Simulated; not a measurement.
# Cs2TiF6: valence-band photoemission

Wanted: projected DOS of Cs2TiF6, weighted into photoemission and X-ray emission spectra, at several levels of theory.

Method: DFT, PBE, plane-wave PAW, default files, scalar-relativistic, in the first sound run; inputs show where later runs differ.

### Step 1. Set-up

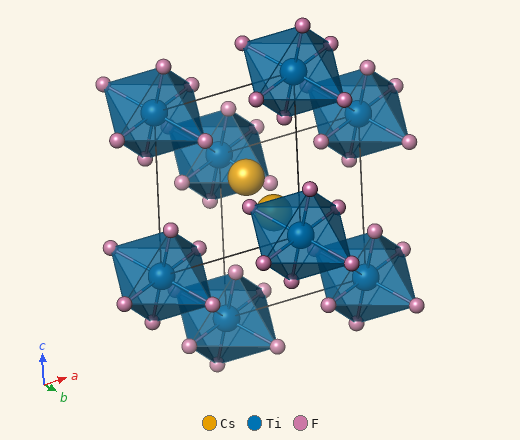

Start, viewed from a free direction; caesium orange, titanium blue, fluorine pink. Some periodic images of atoms are drawn too.

### Step 2. The base run

The base run gives the projected DOS, from which the spectra are built. The DOS is taken on a denser mesh than the density.

input.yaml reads:

```yaml
crystal:
  lattice:
    - [6.213, 0.0, 0.0]
    - [-3.1065, 5.3806158337, 0.0]
    - [0.0, 0.0, 5.004]
  atoms:
    - { symbol: Cs, position: [0.3333333333, 0.6666666667, 0.6928] }
    - { symbol: Cs, position: [0.6666666667, 0.3333333333, 0.3072] }
    - { symbol: Ti, position: [0.0, 0.0, 0.0], spin: 0.6 }
    - { symbol: F, position: [0.856, 0.712, 0.7917] }
    - { symbol: F, position: [0.288, 0.144, 0.7917] }
    - { symbol: F, position: [0.856, 0.144, 0.7917] }
    - { symbol: F, position: [0.712, 0.856, 0.2083] }
    - { symbol: F, position: [0.144, 0.288, 0.2083] }
    - { symbol: F, position: [0.144, 0.856, 0.2083] }
magnetization:
  spin_polarized: true
kpoints:
  mp_grid: { grid: [3, 3, 6] }
  band_path:
    path:
      - [[0.0, 0.0, 0.0], [0.5, 0.0, 0.0], [0.333333, 0.333333, 0.0], [0.0, 0.0, 0.0], [0.0, 0.0, 0.5], [0.5, 0.0, 0.5], [0.333333, 0.333333, 0.5], [0.0, 0.0, 0.5]]
      - [[0.5, 0.0, 0.5], [0.5, 0.0, 0.0]]
      - [[0.333333, 0.333333, 0.5], [0.333333, 0.333333, 0.0]]
    npoints: 10
scf:
  occupations: { method: fermi_dirac, width: 0.02 }
  n_extra_bands: 22
hamiltonian:
  xc: pbe
  pseudopotentials: { kind: paw }
output:
  forces: true
  stress: true
  dos:
    projected: true
    de: 0.05
    e_range: [-30, 12]
    nscf_kmesh: { grid: [12, 12, 8] }
  fatbands: true
  write_density: true
  write_potential: true
  elf: true
  volumetric_format: npy
```

Started as:

```console
$ dft run input.yaml --threads 4 --pin off --max-ram 8192MiB --backend cpu --events-out ev --progress --plain --runs-dir out
```

Numbers of over 12 decimals in the logs are rounded to 6 here.

The program printed:

```text
scf.n_extra_bands = 22 over 36 filled bands (N_el = 72.0): the run solves 58 bands
Engine: dft, x86_64-unknown-linux-gnu
Pseudopotentials: kind: paw
Pseudopotential: Cs, paw, valence charge 9, recommended cutoff 420 eV (normal), Cs.paw
Pseudopotential: Ti, paw, valence charge 12, recommended cutoff 420 eV (normal), Ti.paw
Pseudopotential: F, paw, valence charge 7, recommended cutoff 420 eV (normal), F.paw
Functional definition: PBE
  parameter kappa = 0.804
  parameter beta = 0.066725
  exchange = pbe_x(kappa = kappa, mu = beta*pi^2/3)
  correlation = pbe_c(beta = beta)
Crystal: 9 atoms, lattice volume = 167.283 Å³
Basis set: ecut = 420 eV, 3287 PW (Γ), exchange–correlation on 90×90×72 points (8 copies of the dense FFT grid, shifted against one another)
Bands: 58, of which v1, the nominal top of the filled ones, is band 36 counted from 1 (35 counted from 0)
Symmetry: 12 space group operations
Space group: P-3m1 (ITA 164), of the structure as read, at distance tolerance 5.5e-5 Å
Magnetic group: BNS 164.85 (UNI 1315), of the structure as read, at distance tolerance 5.5e-5 Å
k-points: 14 of 54
Non-local potential: Cs, projectors of the file, l = 0: 3, l = 1: 2, l = 2: 2, l = 3: 2
Non-local potential: Ti, projectors of the file, l = 0: 3, l = 1: 2, l = 2: 3, l = 3: 1
Non-local potential: F, projectors of the file, l = 0: 2, l = 1: 2, l = 2: 1
PAW form: soft (Blöchl's): semilocal exchange-correlation on the pseudo side does not see the compensation charge
PAW one-centre angular grid: Cs, 194 points (default); XC on 64 Gauss nodes
PAW one-centre angular grid: Ti, 590 points (default); XC on 64 Gauss nodes
PAW one-centre angular grid: F, 110 points (default); XC on 64 Gauss nodes
Initial density: superposition of atomic densities (chi_scale 0.1, normalization cell, long waves kept (reshape's long-wave potential 0.02 eV rms))
Starting moments: Σ|m| = 0.6 μB on 1 of 9 sites
Initial wavefunctions: pseudopotential atomic-orbital guess
Functional: x = pbe(κ = 0.804, μ = 0.219515), c = pbe(β = 0.066725)
SCF iter   1: F=—  HF=-18709.124978 eV  |F-HF|=—  |Δ(HF+E_count)|=         —  Δρ=5.21e-2 (↑4.85e-2 ↓5.21e-2)  dr2=1.50e1  dr2_m=1.60e-1  M=0.000 μB ∫|m|=0.061 μB  β_m=0.30  ethr=3.10e-3  ⟨swp⟩=6.0  Hψ=7440  notcnv=0  defer=207
Mixer restart at iter 1: flushing history
preconditioner: auto → Resta (q_TF=auto, 2.371 Å⁻¹)  ε∞=3.2  [insulator: Δε(μ)=4.030 eV  Ē_g=15.636 eV  σ=0.020 eV  W_gap=1.00  n_scr=32 (ndim 8)  ℏωp=23.0 eV  f_vac=0.002  D(μ)=0.00/eV (n_scr^D=0)  ε∞_Penn≈3.2]
spin=Collinear: Resta preconditioning applied to the charge; magnetization (m = ρ↑ − ρ↓) channel mixes plain (no charge-response kernel on spin).
SCF iter   2: F=—  HF=-18705.679614 eV  |F-HF|=—  |Δ(HF+E_count)|=    3.45e0  Δρ=1.87e-2 (↑1.74e-2 ↓1.87e-2)  dr2=3.32e0  dr2_m=8.18e-2  M=0.000 μB ∫|m|=0.043 μB  β_m=0.39  ethr=3.10e-3  ⟨swp⟩=3.0  Hψ=3154  notcnv=0  defer=458
SCF iter   3: F=—  HF=-18704.564218 eV  |F-HF|=—  |Δ(HF+E_count)|=    1.12e0  Δρ=8.31e-3 (↑8.31e-3 ↓8.31e-3)  dr2=9.12e-1  dr2_m=2.00e-2  M=0.000 μB ∫|m|=0.025 μB  β_m=0.64  ethr=3.10e-3  ⟨swp⟩=2.5  Hψ=2345  notcnv=0  defer=458
SCF iter   4: F=—  HF=-18704.154392 eV  |F-HF|=—  |Δ(HF+E_count)|=   4.10e-1  Δρ=2.07e-3 (↑2.07e-3 ↓2.04e-3)  dr2=2.64e-2  dr2_m=1.71e-4  M=0.000 μB ∫|m|=0.002 μB  β_m=0.82  ethr=1.27e-3  ⟨swp⟩=2.3  Hψ=2759  notcnv=0  defer=470
SCF iter   5: F=—  HF=-18704.161963 eV  |F-HF|=—  |Δ(HF+E_count)|=   7.57e-3  Δρ=5.20e-4 (↑5.20e-4 ↓4.86e-4)  dr2=2.20e-3  dr2_m=9.28e-7  M=0.000 μB ∫|m|=0.000 μB  β_m=0.81  ethr=3.67e-5  ⟨swp⟩=2.2  Hψ=2756  notcnv=0  defer=470
SCF iter   6: F=—  HF=-18704.162442 eV  |F-HF|=—  |Δ(HF+E_count)|=   4.79e-4  Δρ=1.29e-4 (↑1.28e-4 ↓1.29e-4)  dr2=1.17e-4  dr2_m=6.50e-8  M=0.000 μB ∫|m|=0.000 μB  β_m=0.90  ethr=3.06e-6  ⟨swp⟩=2.0  Hψ=2778  notcnv=0  defer=470
SCF iter   7: F=—  HF=-18704.162609 eV  |F-HF|=—  |Δ(HF+E_count)|=   1.67e-4  Δρ=3.69e-5 (↑3.52e-5 ↓3.69e-5)  dr2=1.24e-5  dr2_m=9.98e-9  M=0.000 μB ∫|m|=0.000 μB  β_m=0.95  ethr=1.62e-7  ⟨swp⟩=2.0  Hψ=2491  notcnv=0  defer=470
SCF iter   8: F=—  HF=-18704.162631 eV  |F-HF|=—  |Δ(HF+E_count)|=   2.21e-5  Δρ=7.12e-6 (↑7.12e-6 ↓7.01e-6)  dr2=3.71e-7  dr2_m=7.31e-10  M=0.000 μB ∫|m|=0.000 μB  β_m=0.97  ethr=1.72e-8  ⟨swp⟩=2.0  Hψ=2228  notcnv=0  defer=470
SCF iter   9: F=—  HF=-18704.162632 eV  |F-HF|=—  |Δ(HF+E_count)|=   8.26e-7  Δρ=3.65e-6 (↑3.59e-6 ↓3.65e-6)  dr2=9.60e-8  dr2_m=3.11e-12  M=0.000 μB ∫|m|=0.000 μB  β_m=0.99  ethr=5.15e-10  ⟨swp⟩=2.0  Hψ=2588  notcnv=0  defer=470
SCF iter  10: F=-18704.162632 eV  HF=-18704.162632 eV  |F-HF|=2.06e-8  |Δ(HF+E_count)|=   1.15e-8  Δρ=1.47e-6 (↑1.46e-6 ↓1.47e-6)  dr2=2.24e-8  dr2_m=7.16e-14  M=0.000 μB ∫|m|=0.000 μB  ethr=1.33e-10  ⟨swp⟩=16.9  Hψ=13610  notcnv=0
SCF 1 converged in 10 iterations: F = -18704.162632 eV  dr2 = 2.24e-8
  greatest PAW one-centre occupation: 0.999 electrons in one spin orbital (limit 2), on the Ti atom at site 2 (counted from 0), in its partial waves of l = 0
WARN: the starting moments were not kept: the SCF closed with an absolute magnetisation of 1.7e-7 μB, where they sum to 0.6 μB in size (1 site). That is at most 0.1 of that sum. Measured as dr2_m measures the in/out step, that magnetisation stands 3.1e-15 eV from none, at or under the dr2_threshold of 1.0e-7 eV: it is no larger than a step whose dr2_m would equal this threshold. The system may hold no moment; this SC [...]
NSCF: frozen V_eff on 93 k-points
NSCF: frozen V_eff on 131 k-points
SCF converged after 10 iterations
Magnetization: 0.0000 μB (36.0000 up, 36.0000 down)
Absolute magnetization: 0.0000 μB (∫|ρ↑−ρ↓|, with the PAW one-centre terms)
Spin contamination: 0.0000 ħ² per cell (⟨S²⟩ above its minimum at these occupations)
Per-site moments (μB) at R_I (Å): [(-1.536318312920244e-9, 1.301486), (-1.536318362484454e-9, 1.301486), (-1.9991145417068684e-8, 0.770368), (-4.670714712586533e-9, 0.770368), (-4.6707147014676824e-9, 0.770368), (-4.670714678530745e-9, 0.770368), (-4.670714714324773e-9, 0.770368), (-4.670714736726373e-9, 0.770368), (-4.670714680276486e-9, 0.770368)]
Free energy (F): -18704.162632 eV
Harris-Foulkes:  -18704.162632 eV  (|F-HF|=2.06e-8)
Internal energy: -18704.162632 eV  (E = F + TS)
E sigma→0 (E₀):  -18704.162632 eV
Fermi energy:    4.355412 eV
--- Per-component energies (eV) ---
  E_band       = -562.851760
  E_kinetic    = 1798.737731
  E_local      = -6508.043453  (includes V_loc(G=0)·N_el)
  E_nonlocal   = 501.494142
  E_hartree    = 2620.545309
  E_xc         = -928.825695
  E_vxc        = -993.515729  (∫ρ·V_xc dr)
  E_paw        = -12380.277004  (= ΣΔE_a)
  E_vpaw       = -602.632516  (= ΣTr[D̂ρ^β])
  E_aug_tail   = 0.012346  (compensation charges beyond the density's cutoff)
  E_ewald      = -3807.806009
  E_smearing   = -0.000000  (= −TS)
  E_closure    = 0.000000  (closes the sum)
  Σ components = -18704.162632   (vs F -18704.162632, Δ=0.00e0)
--- Forces (eV/Å), atoms counted from 1 ---
  atom   1  Cs     0.00000000     0.00000000     0.04346063
  atom   2  Cs     0.00000000    -0.00000000    -0.04346063
  atom   3  Ti    -0.00000000     0.00000000     0.00000000
  atom   4  F      0.00000000    -0.44421223    -0.34519458
  atom   5  F      0.38469908     0.22210612    -0.34519458
  atom   6  F     -0.38469908     0.22210612    -0.34519458
  atom   7  F     -0.38469908    -0.22210612     0.34519458
  atom   8  F      0.00000000     0.44421223     0.34519458
  atom   9  F      0.38469908    -0.22210612     0.34519458
  max |Σ_I F_I| component: 1.94e-16 eV/Å
--- Stress (GPa, compression-positive) ---
        3.227081       0.000000       0.000000
        0.000000       3.227081       0.000000
        0.000000       0.000000       3.415150
  P = ⅓ Tr σ = 3.2898 GPa (32.898 kbar)
--- Band table (eV; the first three rows and the last of 28) ---
  k-point 0 ↑: bands = [... 32 lower, 1.6056, 1.7000, 1.7720, 1.7720, 6.9466, 7.0120, 7.0120, 9.6573, ... 18 higher]
  k-point 1 ↑: bands = [... 32 lower, 1.4592, 1.6813, 1.7696, 1.7696, 6.9604, 7.0068, 7.0068, 9.7135, ... 18 higher]
  k-point 2 ↑: bands = [... 32 lower, 1.4211, 1.6403, 1.7520, 1.7520, 6.9872, 6.9968, 6.9968, 9.6073, ... 18 higher]
  k-point 13 ↓: bands = [... 32 lower, 1.3459, 1.6180, 1.6805, 1.6805, 6.9940, 6.9940, 7.0481, 9.6113, ... 18 higher]
```

It took 39 s on 4 threads of Intel Xeon at 2.60GHz (Ice Lake), shared host; peak memory 1.4 GiB.

Numbers from this step:

```
free energy                                    : -18704.1626 eV
Fermi energy                                   : 4.355 eV
symmetry operations                            : 12
pressure                                       : 3.290 GPa
gap on the k-mesh                              : 5.175 eV
zero of energy                                 : valence-band maximum
share of occupied states in no projected shell : 0.0033 of the occupied states in the window
gap on the path                                : 5.175 eV
least direct gap on the path                   : 5.175 eV
valence top on path                            : 0 eV
```

Electronic bands along the path, in eV, zero at the valence-band maximum; # counts the bands kept:

```
    point  up #21  up #22  up #23  up #24  down #21  down #22  down #23  down #24
        Γ   -0.17   -0.07    0.00    0.00     -0.17     -0.07      0.00      0.00
        M   -0.25   -0.12   -0.12   -0.06     -0.25     -0.12     -0.12     -0.06
        K   -0.27   -0.13   -0.10   -0.10     -0.27     -0.13     -0.10     -0.10
        Γ   -0.17   -0.07    0.00    0.00     -0.17     -0.07      0.00      0.00
        A   -0.34   -0.15   -0.04   -0.04     -0.34     -0.15     -0.04     -0.04
        L   -0.37   -0.19   -0.13   -0.04     -0.37     -0.19     -0.13     -0.04
        H   -0.43   -0.15   -0.09   -0.09     -0.43     -0.15     -0.09     -0.09
        A   -0.34   -0.15   -0.04   -0.04     -0.34     -0.15     -0.04     -0.04
jump to L   -0.37   -0.19   -0.13   -0.04     -0.37     -0.19     -0.13     -0.04
        M   -0.25   -0.12   -0.12   -0.06     -0.25     -0.12     -0.12     -0.06
jump to H   -0.43   -0.15   -0.09   -0.09     -0.43     -0.15     -0.09     -0.09
        K   -0.27   -0.13   -0.10   -0.10     -0.27     -0.13     -0.10     -0.10
```

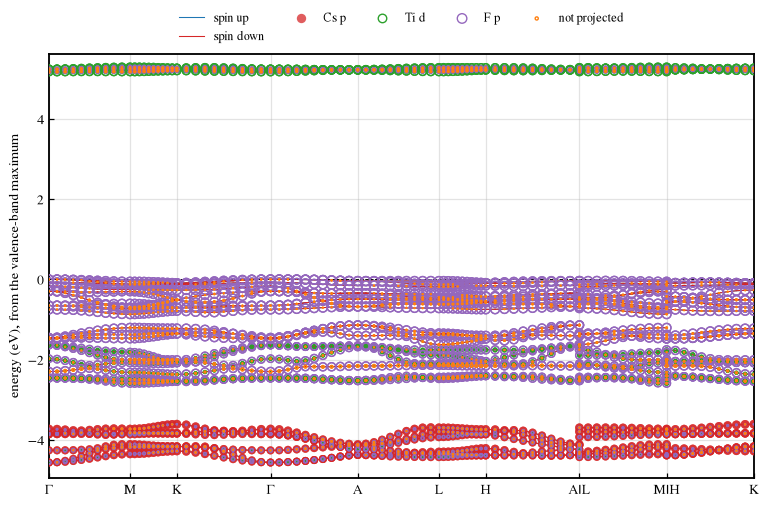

Electronic bands along the path; the two colours are the two spins; dots are coloured as in the legend, and their area grows with the weight.

The DOS has structure finer than the step of the table below, so its rows give means over 2.5 eV, whole bins alone (the curve runs from -21.5 to 14.5 eV). Peaks (eV: height): total -19.29: 51.9, -16.99: 31.9, -0.09: 37.9, 5.21: 44.9; F 2p -2.49: 21.9, -1.39: 26.3, -0.59: 27.7, -0.09: 37.5; Cs 5p -4.39: 17.8, -3.89: 17.4; Ti 3d -2.49: 5.55, 5.21: 35.8, 7.91: 11.4; Cs 6p -2.49: 0.888, -1.79: 1.65, -1.39: 0.997, -0.39: 0.814.

* holds the states left over by the projection beside any projected weight of its own. DOS against E, zero at the valence-band maximum; means over each step; 7 of 10 lines; values in states/eV/cell:

```
E (eV)  total     F 2p    Cs 5p    Ti 3d    Cs 6p   Ti 4p*   Cs 6s
 -20.0   4.80  0.00763  0.00390    0.115        0   0.0584  0.0558
 -17.5   1.60  0.00508   4.0e-4  0.00171        0   1.2e-4  0.0389
 -15.0      0        0        0        0        0        0       0
 -12.5      0        0        0        0        0        0       0
 -10.0      0        0        0        0        0        0       0
  -7.5      0        0        0        0        0        0       0
  -5.0   4.22    0.446     3.69   0.0489        0  0.00308  0.0298
  -2.5   7.39     5.57    0.534    0.688    0.388   0.0665  0.0275
   0.0   7.58     7.34        0  0.00549    0.150   0.0516  0.0280
   2.5      0        0        0        0        0        0       0
   5.0   2.40    0.406        0     1.92   5.3e-4   0.0611  0.0121
   7.5   1.71    0.312        0     1.09  0.00505   0.0986   0.104
  10.0   5.49    0.111        0   0.0604   0.0225     4.18   0.830
  12.5   4.06   0.0339        0   0.0113  0.00552     3.62   0.259
```

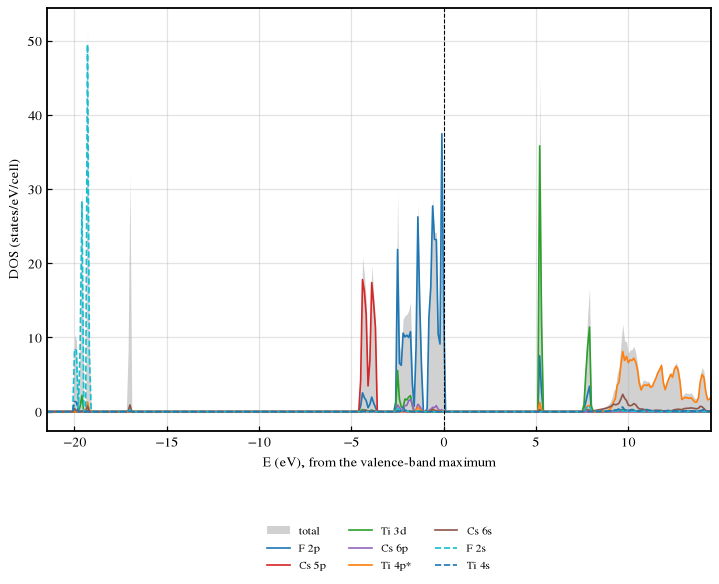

DOS against E.

Simulated valence spectra by photon energy, shown to 13 eV, since a deeper line would dwarf them at some energies; the 100 % can be that line's tail at the edge; this run's widths, added to any smearing of the DOS itself: Gaussian 0.2 eV, Lorentzian 0.1 eV. Intensity against binding energy, zero at the valence-band maximum; values in % of the maximum within 13 eV:

```
binding energy (eV)  21.2 eV  40.8 eV   60 eV  1486.7 eV  5414.7 eV
                  0     39.0     67.7    67.7       9.74       1.24
                  2     32.1     54.4    53.9       9.01       2.00
                  4     72.8     16.1    9.88       72.9       72.9
                  6    0.452    0.206   0.174      0.415      0.396
                  8    0.121   0.0786  0.0724      0.117      0.105
                 10   0.0578   0.0447  0.0434     0.0747     0.0638
                 12        -   0.0308  0.0323     0.0790     0.0672
```

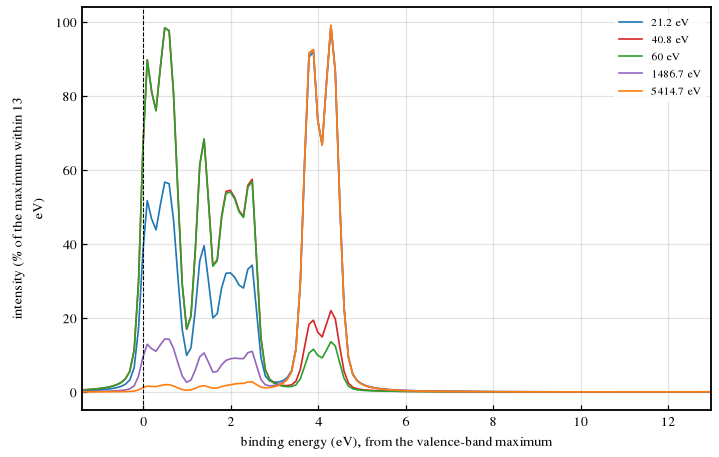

Intensity, plotted against binding energy.

Maxima picked by a test of local sharpness, so broad peaks and shoulders can be missing; peaks within 0.45 eV of a curve's cut are left out. Valence peaks, by row, the first 40 of 42 rows:

```
photon energy (eV)  binding energy (eV)  height (% of the maximum within 13 eV)  main shell  its share (%)
              21.2                4.317                                     100       Cs 5p          94.74
              21.2                3.867                                   95.29       Cs 5p          95.64
              21.2                2.467                                   35.98        F 2p           77.1
              21.2                1.917                                   32.43        F 2p          82.27
              21.2                1.367                                   40.48        F 2p          98.33
              21.2                0.517                                   57.65        F 2p          99.57
              21.2                0.117                                   52.42        F 2p          99.69
              40.8                19.62                                   15.38        F 2s          70.45
              40.8                19.27                                   15.54        F 2s          97.42
              40.8                4.317                                   22.34       Cs 5p          59.46
              40.8                3.867                                   19.92       Cs 5p          64.14
              40.8                2.467                                   60.41        F 2p          79.85
              40.8                1.917                                   54.83        F 2p          84.64
              40.8                1.367                                   69.97        F 2p          98.93
              40.8                0.517                                     100        F 2p          99.82
              40.8                0.117                                   90.99        F 2p          99.88
                60                19.62                                   26.27        F 2s          83.82
                60                19.27                                   31.15        F 2s          98.74
                60                17.02                                   4.386       Cs 5s          88.71
                60                4.317                                   13.86        F 2p          58.67
                60                3.867                                   11.77        F 2p          54.23
                60                2.467                                   59.82        F 2p          80.65
                60                1.967                                   54.33        F 2p          85.96
                60                1.367                                   69.97        F 2p          98.95
                60                0.517                                     100        F 2p          99.83
                60                0.117                                   90.99        F 2p           99.9
              1487                19.92                                   63.36        F 2s          97.47
              1487                19.62                                   127.2        F 2s          99.35
              1487                19.27                                   177.6        F 2s          99.46
              1487                17.02                                   104.3       Cs 5s          98.56
              1487                4.317                                     100       Cs 5p          98.39
              1487                3.867                                   95.94       Cs 5p          98.65
              1487                2.467                                   11.53        F 2p          59.27
              1487                1.367                                   10.84        F 2p          90.47
              1487                0.517                                    14.6        F 2p          96.83
              1487                0.117                                   13.08        F 2p          98.42
              5415                19.92                                    28.9        F 2s          94.81
              5415                19.62                                   56.56        F 2s          99.16
              5415                19.27                                   79.42        F 2s          98.65
              5415                17.02                                   146.3       Cs 5s          99.43
```

The intensity has structure finer than the step of the table below, so its rows give means over 2 eV, whole bins alone (the curve runs from -21.5 to 1.41 eV). Peaks (eV: height): Ti L-alpha -19.6: 32.9, -2.5: 96.7, -1.9: 78.9; F K -1.4: 64.5, -0.5: 99.2; F K, E along x -1.4: 64.0, -0.6: 99.5; F K, E along y -1.4: 64.0, -0.6: 99.5; F K, E along z -2.3: 54.2, -1.4: 65.5, -0.5: 101.

Shapes are the site's partial DOS without matrix elements, which overweights lines from ligand s bands. Table of intensity by emission energy less the core level's binding energy, zero at the valence-band maximum; means over each step; values in % of the unpolarised maximum:

```
emission energy less the core level's binding energy (eV)  Ti L-alpha     F K  F K, E along x  F K, E along y  F K, E along z
                                                      -20        7.64  0.0652          0.0609          0.0609          0.0737
                                                      -18       0.442  0.0442          0.0453          0.0453          0.0419
                                                      -16       0.122  0.0441          0.0458          0.0458          0.0409
                                                      -14      0.0479  0.0388          0.0389          0.0389          0.0385
                                                      -12      0.0514  0.0547          0.0549          0.0549          0.0542
                                                      -10      0.0725  0.0840          0.0844          0.0844          0.0830
                                                       -8       0.130   0.148           0.149           0.149           0.146
                                                       -6       0.389   0.383           0.391           0.391           0.366
                                                       -4        5.30    4.35            4.55            4.55            3.95
                                                       -2        45.5    39.8            40.3            40.3            38.8
                                                        0        1.38    45.7            45.0            45.0            47.1
```

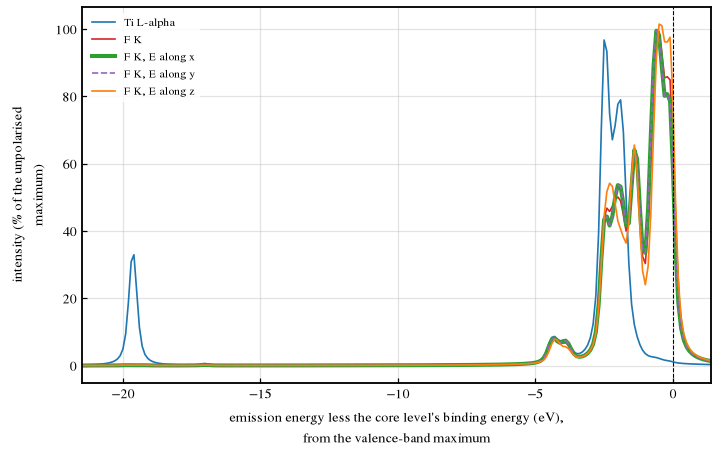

Intensity, plotted against emission energy less the core level's binding energy.

(Part 1 of 4 ends here.)

[Logs are printed without paths, hosts, clocks, repeated set-up lines and the standing remarks that a program may print on its own settings, such as how far it seeks lower states.]

[Hosts, paths, dates, database ids (printed as entryN), source tags and the programs' standing remarks are cut or masked in the printed files.]

[Maps of the electrostatic potential energy from the program leave out the sawtooth potential of an applied field or a dipole correction, so their vacuum need not be flat; work functions include it.]

[Peak lists hold at most the 14 tallest peaks of each spectrum; further lines can be left out.]
